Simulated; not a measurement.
**Single-point calculation of CH2BS (charge +1)**

System: CH2BS, charge +1, SMILES B=C=[SH+].
Method: RHF-CCSD(T), frozen core/def2-TZVPP.

The geometry is a minimum found at another level. The geometry comes from this level: PBE0-D4/def2-TZVP.

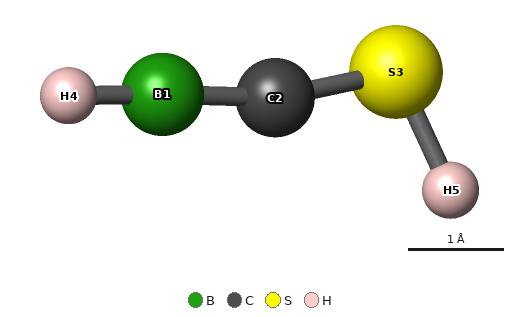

Fig. 1: The structure (ball-and-stick view, seen at a tilt; atoms are numbered from 1 in the order of the input).

Results in brief

```csv
quantity,value
outcome,converged
total energy,−12553.5273 eV
mean-field energy,−12541.4793 eV
CCSD correlation,−11.4300 eV
(T) correction,−0.6180 eV
T1 diagnostic,0.024
SCF solution under orbital rotations,stable within restricted orbitals
hardware,"2 threads of Arm Neoverse N1, 23 GiB of memory available, shared host"
wall time,12 s (CPU time 22 s)
peak memory,0.63 GiB
```

The input
```yaml
crystal:
  periodic: [false, false, false]
  atoms:
    - {symbol: B, position_ang: [-0.772199, -0.327258, -1.037894]}
    - {symbol: C, position_ang: [-0.053452, 0.120516, 0.074670]}
    - {symbol: S, position_ang: [0.523386, 0.839739, 1.336118]}
    - {symbol: H, position_ang: [-1.345302, -0.732294, -1.974830]}
    - {symbol: H, position_ang: [1.647566, 0.099297, 1.601936]}
basis:
  gaussian: {orbitals: def2-TZVPP}
total_charge: 1
correlation: {method: ccsd_t}
```

Run as:
```bash
dft run in.yaml --threads 2 --pin off --events-out ev --progress --plain --max-ram 4352MiB
```

Log
```
Functional definition: HF
  name "HF"
  cite "Fock, Z. Phys. 61, 126 (1930) doi:10.1007/BF01340294"
  parent pbe
  exchange = exact_x
  correlation = 0
778 factors; integrals over basis functions are off by at most 6.8e-4 eV
mean field evaluation 1: about -12537.8962 eV, gradient 3.6e1 eV
mean field evaluation 2: about -12537.9037 eV, gradient 3.6e1 eV
mean field evaluation 4: about -12541.4139 eV, gradient 3.3e0 eV
mean field evaluation 8: about -12541.4788 eV, gradient 2.2e-1 eV
mean field evaluation 16: about -12540.0864 eV, gradient 2.4e1 eV
mean field evaluation 32: about -12538.8704 eV, gradient 1.4e-2 eV
mean field evaluation 64: about -12538.8704 eV, gradient 2.5e-3 eV
mean field -12541.47928897 eV, -460.8908629495 hartree, gradient 2.3e-6 eV, S^2 0.000000; 2 other end points of the search recorded, 0 dependent functions left out; unrestricted orbitals would lower it
determinant -12541.47928897 eV, -460.8908629495 hartree, with singles and doubles -12553.04637867 eV, -461.3159456558 hartree
determinant -12538.87041716 eV, -460.7949886789 hartree, with singles and doubles -12550.30725369 eV, -461.2152846694 hartree
7 core orbitals not correlated: weight in the atoms' cores, before any rotation towards them, 1.000 or more for the frozen orbitals, at most 0.000 for the correlated occupied ones
reference -12541.47928897 eV, -460.8908629495 hartree; 7, 7 occupied and 118, 118 virtual orbitals, 778 factors
second order -10.48136683 eV of doubles, -0.00000000 eV of singles
cycle   1  -11.39903825 eV  change   -6.9e-1 eV  update   2.3e-2
cycle   2  -11.42983466 eV  change   -3.1e-2 eV  update   4.9e-3
cycle   3  -11.42770221 eV  change    2.1e-3 eV  update   2.4e-3
cycle   4  -11.42947849 eV  change   -1.8e-3 eV  update   9.4e-4
cycle   5  -11.42985689 eV  change   -3.8e-4 eV  update   5.8e-4
cycle   6  -11.42994090 eV  change   -8.4e-5 eV  update   2.1e-4
cycle   7  -11.43002813 eV  change   -8.7e-5 eV  update   6.6e-5
cycle   8  -11.43006145 eV  change   -3.3e-5 eV  update   2.5e-5
cycle   9  -11.43005368 eV  change    7.8e-6 eV  update   9.1e-6
cycle  10  -11.43004737 eV  change    6.3e-6 eV  update   3.4e-6
```

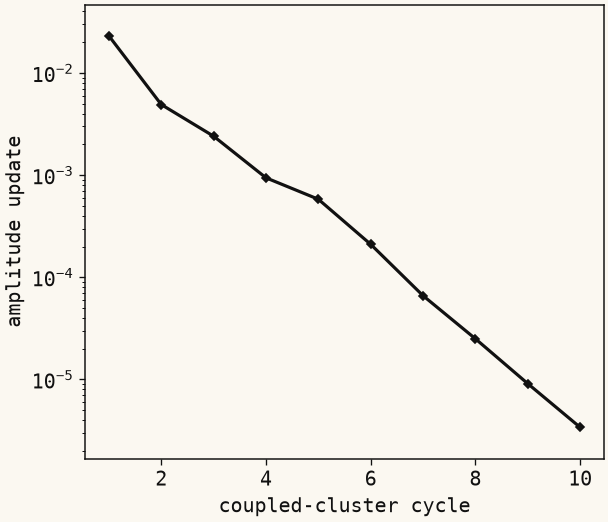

Fig. 2: Convergence of the coupled-cluster equations: amplitude update against the coupled-cluster cycle. The residual falls at every step.

```
perturbative correction -0.61795820 eV, -0.0227095449 hartree
Total energy: -12553.52729453 eV, -461.3336189876 hartree
```
